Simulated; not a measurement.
# Single-point calculation, with input and output: WS₂

The run: single-point calculation of WS₂ (9 atoms in the cell). Method and program: DFT PBEsol, scalar-relativistic, plane waves, PAW, no spin polarisation.

The structure derives from a Materials Project entry. It belongs to a series of runs on one base structure; here: band edges sought over the zone. Figures and captions count atoms from 1; the log counts them from 0 in places.

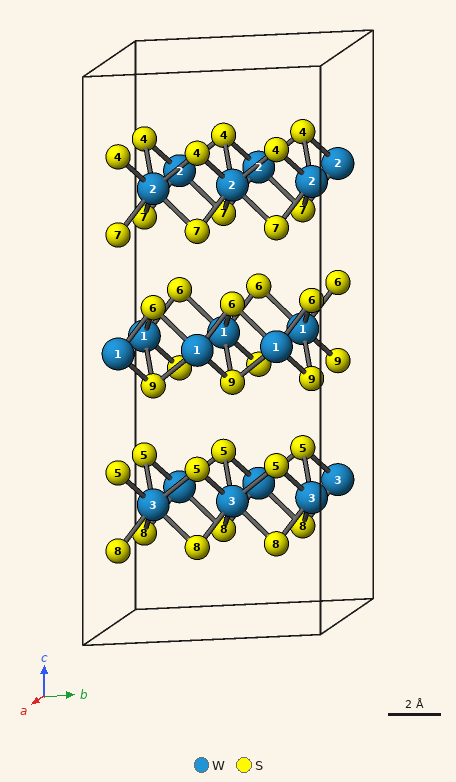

**Figure 1.** The structure (ball-and-stick view of the 2 × 3 repeat of the cell, with the vacuum cut short, seen slightly off an axis; atoms are numbered from 1 in the order of the input). An atom can appear more than once, as a periodic image. Near neighbours in the periodic cell (some may lie outside the picture): W has 6 S at 2.40 Å; S has 3 W at 2.40 Å.

### Input
```yaml
crystal:
  lattice:
    - [3.1459399604, 0.0, 0.0]
    - [-1.5729699802, 2.7244639245, 0.0]
    - [0.0, 0.0, 28.7760719399]
  atoms:
    - { symbol: W, position: [0.6666666667, 0.3333333333, 0.6597260184] }
    - { symbol: W, position: [0.3333333333, 0.6666666667, 0.8801977227] }
    - { symbol: W, position: [0.3333333333, 0.6666666667, 0.4392542552] }
    - { symbol: S, position: [0.6666666667, 0.3333333333, 0.9346401409] }
    - { symbol: S, position: [0.6666666667, 0.3333333333, 0.4937378871] }
    - { symbol: S, position: [0.3333333333, 0.6666666667, 0.714204539] }
    - { symbol: S, position: [0.6666666667, 0.3333333333, 0.8257140902] }
    - { symbol: S, position: [0.6666666667, 0.3333333333, 0.3848118357] }
    - { symbol: S, position: [0.3333333333, 0.6666666667, 0.6052475009] }
basis:
  ecutwfc: 420
kpoints:
  mp_grid: { grid: [12, 12, 1] }
  band_path: { path: [VBM, CBM], npoints: 2 }
hamiltonian:
  xc: pbesol
scf:
  occupations: { method: gaussian, width: 0.02 }
output:
  forces: true
  stress: true
  eigenvalues: true
checkpoint:
  read: start.run
  write: ck
  compress: false
  write_wavefunctions: false
  write_every: 100000
```

Launch command:
```bash
dft run input.yaml --threads 2 --pin off --max-ram 5120MiB --backend cpu --events-out ev --progress --plain --runs-dir out
```

### Log
```
Warning: the atoms were moved onto the symmetric positions of the space group found under crystal.symmetry.tolerance 1.0e-5 (fractional; no operation is sought that the atoms, as they stand in a round, miss by more than twice it, and no atom is moved by as much as it), and the run uses the moved positions. Before a round's move an operation carried an atom to 1.21e-6 Å from where it should land, the largest such distance. Atom 5 (counting from 0) moved farthest, by 6.06e-7 Å; the longest move in fractions of the cell, of whichever atom, is 2.1e-3 of the tolerance, in 1 round. To run the atoms as typed, lower crystal.symmetry.tolerance until the operations that they miss are no longer found, or set crystal.symmetry.detect: false (a key that needs symmetry detection or time reversal refuses this as the deck is read). The positions used, in the order of the run's atom list: position: [0.6666666666666666, 0.3333333333333333, 0.6597259989]; position: [0.3333333333333333, 0.6666666666666666, 0.88019773265]; position: [0.3333333333333333, 0.6666666666666666, 0.43925426515000005]; position: [0.6666666666666666, 0.3333333333333333, 0.9346401515]; position: [0.6666666666666666, 0.3333333333333333, 0.49373789735]; position: [0.3333333333333333, 0.6666666666666666, 0.7142045179500001]; position: [0.6666666666666666, 0.3333333333333333, 0.82571410045]; position: [0.6666666666666666, 0.3333333333333333, 0.3848118463]; position: [0.3333333333333333, 0.6666666666666666, 0.60524747985]; The lattice was moved too: crystal.lattice keeps the space group found at crystal.symmetry.tolerance 1.0e-5 only nearly: the operation that it misses by the most changes a squared length by the fraction 8.26e-12. The run uses the lattice that is a stretch of the typed one, with no rotation, onto the one that keeps every operation to a double's rounding (on a very oblique basis the stretch itself rounds by more); the deck's lattice vector that moved farthest moved by 7.50e-12 Å. To run the lattice as typed, set crystal.symmetry.detect: false, as for the atoms. crystal.lattice made exact, in Å and degrees: [[3.145939960407499, 0.0, 0.0], [-1.5729699802037496, 2.7244639244935054, 0.0], [0.0, 0.0, 28.7760719399]]. Pasted over the deck's crystal.lattice, beside positions in fractional coordinates, it runs the same cell (given as lengths and angles, that cell in the form's own orientation, a rigid turn of the misfit's size from the one run here, for which a checkpoint.post_process_only pass over this run's state can be refused: where this run relaxes nothing, give such a pass this deck's own crystal.lattice, as typed; behind a relaxation, as crystal.lattice, the state's own cell, identity.cell in its checkpoint.json), and a matrix so pasted ends this notice, except on a very skew basis of the lattice, where the rounding of the pasted numbers themselves can read as a misfit: the cell is then moved again, and that move is told again. The lattice as run is in this notice's lattice.as_run_ang field (Run.prep()["deck_notices"] in Python, the deck_notice line of an events file, deck_notices of dft run --dry-run=json, or deck_notices in record.json in the deck's checkpoint.write directory).
Engine: dft, x86_64-unknown-linux-gnu
Pseudopotentials: kind: paw
Pseudopotential: W, paw, valence charge 14, recommended cutoff 420 eV (normal), W.paw
Pseudopotential: S, paw, valence charge 6, recommended cutoff 420 eV (normal), S.paw
Functional definition: PBEsol
  exchange = pbesol_x
  correlation = pbesol_c
Crystal: 9 atoms, lattice volume = 246.640 Å³
Basis set: ecut = 420 eV, 4777 PW (Γ), exchange–correlation on 48×48×400 points (8 copies of the dense FFT grid, shifted against one another)
Bands: 48, of which v1, the nominal top of the filled ones, is band 39 counted from 1 (38 counted from 0)
Symmetry: 12 space group operations
Space group: P-6m2 (ITA 187), of the structure as read, at distance tolerance 6.3e-5 Å
k-points: 19 of 144 (time reversal used)
Non-local potential: W, projectors of the file, l = 0: 3, l = 1: 2, l = 2: 2, l = 3: 1
Non-local potential: S, projectors of the file, l = 0: 2, l = 1: 2, l = 2: 2
PAW form: soft (Blöchl's): semilocal exchange-correlation on the pseudo side does not see the compensation charge
PAW frozen core: W, regenerated for the run's functional, and the local potential with it (the file was generated under x = pbe(κ = 0.804, μ = 0.2195149727645171), c = pbe(β = 0.06672455060314922))
PAW frozen core: S, regenerated for the run's functional, and the local potential with it (the file was generated under x = pbe(κ = 0.804, μ = 0.2195149727645171), c = pbe(β = 0.06672455060314922))
PAW one-centre angular grid: W, 590 points (default); XC on 64 Gauss nodes
PAW one-centre angular grid: S, 110 points (default); XC on 64 Gauss nodes
Initial density: read from a saved state, or passed on in memory by an earlier SCF of this step, an earlier step, the calling program or the single point that the run made first
Stability of the state it starts from, as read at its close in the unpolarized treatment: not read negative (Ritz values of 1 − χ₀K, real part plus size of imaginary part, from 1.1 to 1.2, by its mixing steps under the symmetry group of the SCF that read it)
Initial wavefunctions: pseudopotential atomic-orbital guess
Functional: x = pbesol(κ = 0.804, μ = 0.12345679012345678), c = pbesol(β = 0.046)
iter 1 solved again at ethr=4.83e-7 eV; its pass at ethr=3.10e-3 eV (dr2=3.77e-4 eV) is discarded
SCF iter   1: F=—  HF=-36087.215094 eV  |F-HF|=—  |Δ(HF+E_count)|=         —  Δρ=2.53e-6  dr2=6.32e-8  ethr=4.83e-7  ⟨swp⟩=4.1  Hψ=7428  notcnv=0
eigensolver tolerance schedule: the retry pair's looser diagonalisation over-reported the residual by 5958.26 of it (diagonalisation noise at 13.04 of the residual, at the tolerance the schedule requests for it); recorded, not acted on — ethr = c·dr2/N_el stays at c = 1.0e-1
preconditioner: auto → Resta (q_TF=auto, 2.252 Å⁻¹)  ε∞=5.2  [insulator: Δε(μ)=1.326 eV  Ē_g=8.470 eV  σ=0.020 eV  W_gap=1.00  n_scr=20 (ndim 8)  ℏωp=17.4 eV  f_vac=0.343  D(μ)=0.00/eV (n_scr^D=0)  ε∞_Penn≈5.2  vacuum switching on, ρ_ref=5.2e-3 e/Å³]
SCF iter   2: F=—  HF=-36087.214789 eV  |F-HF|=—  |Δ(HF+E_count)|=   3.05e-4  Δρ=1.64e-6  dr2=2.14e-8  ethr=8.11e-11  ⟨swp⟩=10.1  Hψ=5411  notcnv=0
SCF iter   3: F=-36087.214789 eV  HF=-36087.214789 eV  |F-HF|=5.86e-9  |Δ(HF+E_count)|=   5.24e-9  Δρ=9.44e-7  dr2=1.41e-8  ethr=2.74e-11  ⟨swp⟩=2.9  Hψ=2944  notcnv=0
SCF 1 converged in 3 iterations: F = -36087.214789 eV  dr2 = 1.41e-8
  greatest PAW one-centre occupation: 1.000 electrons in one spin orbital (limit 2), on the W atom at site 2 (counted from 0), in its partial waves of l = 0
NSCF: frozen V_eff on 7 k-points
NSCF: frozen V_eff on 7 k-points
NSCF: frozen V_eff on 5 k-points
NSCF: frozen V_eff on 4 k-points
NSCF: frozen V_eff on 4 k-points
NSCF: frozen V_eff on 3 k-points
NSCF: frozen V_eff on 6 k-points
NSCF: frozen V_eff on 3 k-points
NSCF: frozen V_eff on 2 k-points
NSCF: frozen V_eff on 3 k-points
SCF converged after 3 iterations
Free energy (F): -36087.214789 eV
Harris-Foulkes:  -36087.214789 eV  (|F-HF|=5.86e-9)
Internal energy: -36087.214789 eV  (E = F + TS)
E sigma→0 (E₀):  -36087.214789 eV
Fermi energy:    6.152340 eV
--- Per-component energies (eV) ---
  E_band       = -1026.489352
  E_kinetic    = 2000.918140
  E_local      = -45611.571359  (includes V_loc(G=0)·N_el)
  E_nonlocal   = 180.961211
  E_hartree    = 22030.247818
  E_xc         = -1376.203439
  E_vxc        = -1245.054060  (∫ρ·V_xc dr)
  E_paw        = -28813.594802  (= ΣΔE_a)
  E_vpaw       = -412.266108  (= ΣTr[D̂ρ^β])
  E_aug_tail   = -0.000201  (compensation charges beyond the density's cutoff)
  E_ewald      = 15500.990771
  E_core_change = 1.037072  (= ΣΔE_core)
  E_smearing   = -0.000000  (= −TS)
  E_closure    = -0.000000  (closes the sum)
  Σ components = -36087.214789   (vs F -36087.214789, Δ=0.00e0)
--- Forces (eV/Å), atoms counted from 1 ---
  atom   1  W      0.00000000     0.00000000     0.00000000
  atom   2  W     -0.00000000    -0.00000000     0.00014393
  atom   3  W      0.00000000    -0.00000000    -0.00014393
  atom   4  S      0.00000000     0.00000000    -0.00073421
  atom   5  S      0.00000000     0.00000000    -0.00082230
  atom   6  S      0.00000000    -0.00000000    -0.00084722
  atom   7  S      0.00000000     0.00000000     0.00082230
  atom   8  S      0.00000000     0.00000000     0.00073421
  atom   9  S      0.00000000    -0.00000000     0.00084722
  max |Σ_I F_I| component: 1.85e-17 eV/Å
--- Stress (GPa, compression-positive) ---
        0.001688       0.000000      -0.000000
        0.000000       0.001688       0.000000
       -0.000000       0.000000      -0.002968
  P = ⅓ Tr σ = 0.0001 GPa (0.001 kbar)
--- Band table (eV; the first three rows and the last of 19) ---
  k-point 0: bands = ["-68.7671", "-68.7656", "-68.7656", "-33.0815", "-33.0800", "-33.0800", "-32.8840", "-32.8840", "-32.8825", "-32.8825", "-32.8824", "-32.8824", "-9.8838", "-9.8256", "-9.7710", "-8.2415", "-8.1248", "-8.0214", "-1.7434", "-1.4558", "-1.1593", "2.2188", "2.2188", "2.2225", "2.2225", "2.2249", "2.2249", "2.2300", "2.8400", "3.4943", "3.4943", "3.5072", "3.5072", "3.5178", "3.5178", "3.5608", "4.6699", "5.1452", "5.4898", "8.0537", "8.0537", "8.0596", "8.0596", "8.0637", "8.0637", "8.1921", "8.1921", "8.2406"]
  k-point 1: bands = ["-68.7658", "-68.7642", "-68.7642", "-33.0768", "-33.0753", "-33.0753", "-32.9103", "-32.9087", "-32.9087", "-32.8901", "-32.8885", "-32.8885", "-9.7628", "-9.7047", "-9.6500", "-8.1933", "-8.0801", "-7.9801", "-1.6009", "-1.3146", "-1.0170", "1.9082", "1.9139", "1.9188", "2.0092", "2.3368", "2.3419", "2.3457", "2.4830", "2.8519", "3.3036", "3.3178", "3.3296", "3.5540", "3.6560", "3.9583", "4.6636", "5.0678", "5.3339", "7.9133", "7.9338", "7.9493", "7.9518", "7.9994", "8.0345", "8.0694", "8.1214", "8.1722"]
  k-point 2: bands = ["-68.7621", "-68.7606", "-68.7606", "-33.0637", "-33.0622", "-33.0622", "-32.9814", "-32.9798", "-32.9798", "-32.9066", "-32.9050", "-32.9050", "-9.4176", "-9.3600", "-9.3055", "-8.0561", "-7.9529", "-7.8630", "-1.2150", "-0.9367", "-0.6406", "1.1893", "1.2031", "1.2193", "1.5197", "1.8466", "2.0793", "2.6613", "2.6705", "2.6786", "2.8621", "2.8788", "2.8925", "3.4647", "3.6524", "3.9721", "4.5312", "4.7306", "4.8361", "7.3249", "7.5074", "7.7407", "7.8263", "7.8873", "7.9095", "7.9433", "8.0518", "8.1238"]
  k-point 18: bands = ["-68.7446", "-68.7430", "-68.7430", "-33.1686", "-33.1671", "-33.1671", "-33.1307", "-33.1291", "-33.1291", "-33.0011", "-32.9995", "-32.9995", "-7.2179", "-7.2119", "-7.2119", "-7.1554", "-7.1481", "-7.1481", "-0.8976", "-0.8558", "-0.8166", "-0.4242", "-0.4116", "-0.4068", "0.4057", "0.4730", "0.5317", "1.1020", "1.1024", "1.1745", "1.7065", "1.7598", "1.8181", "2.6594", "2.6931", "2.7133", "5.0092", "5.0686", "5.1256", "7.0123", "7.0132", "7.0133", "7.9823", "8.3341", "8.7035", "9.1456", "9.1733", "9.2127"]
```

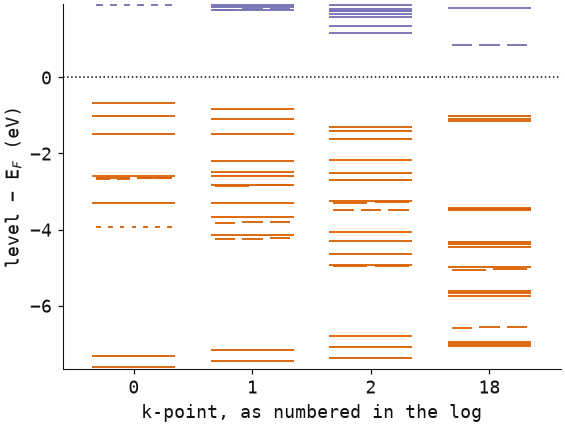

**Figure 2.** Kohn–Sham levels near the Fermi level (dotted) at the few k-points that the log prints; levels within 0.02 eV of each other stand side by side. Among these points the highest filled and lowest empty levels are 1.52 eV apart; the gap on the full mesh, 1.33 eV, has an edge at a point that isn't printed.

### Key numbers

| quantity | value |
| --- | --- |
| outcome | converged |
| space group (tolerance 0.01 Å) | P-6m2 (187) |
| electrons treated | 78 |
| free energy | −36087.2148 eV |
| Fermi energy | 6.152 eV |
| gap on the k-point mesh | 1.33 eV |
| gap on the band path | 1.32 eV |
| pressure | 0.00 GPa |
| largest force (length of the vector) | 0.001 eV/Å |
| hardware | 2 threads of Intel Xeon (Granite Rapids), 32 GiB of memory available, shared host |
| wall time | 11 s (CPU time 21 s) |
| peak memory | 0.59 GiB |

### Remarks

The program warns: the structure was made exactly symmetric. Spin–orbit coupling is left out, which matters for W.
